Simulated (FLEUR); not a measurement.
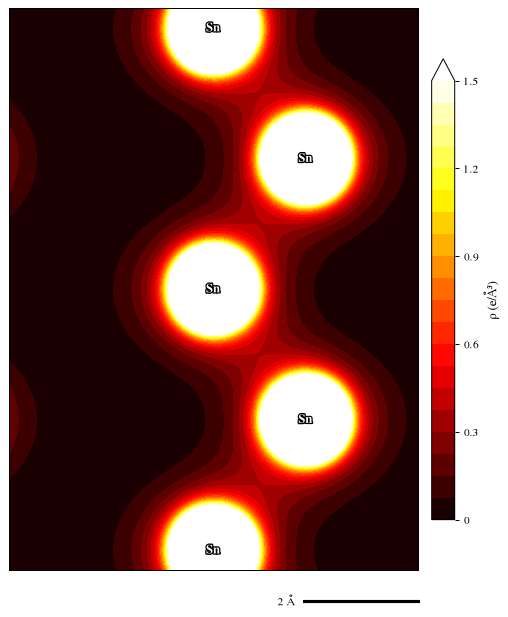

Figure 1: Sn. Total electron density on the (011) plane of the conventional cell.

Space group Fd-3m.

All numbers below come from FLEUR Kohn-Sham DFT of a periodic cell, WC, spin-orbit coupling, all-electron (FLEUR).

### What do the fields say about this system?

- The section cuts through Sn sites.
- Sn–Sn (2.80 Å): ρ at the midpoint is about 0.37 e/Å³.
- Between the atoms the lowest density in this plane is 0.01 e/Å³.

Run time: the WC band structure with spin-orbit coupling behind this (2 atoms in its input) took 20 min of wall time on one thread of Arm Neoverse V1. The host was shared with other jobs.
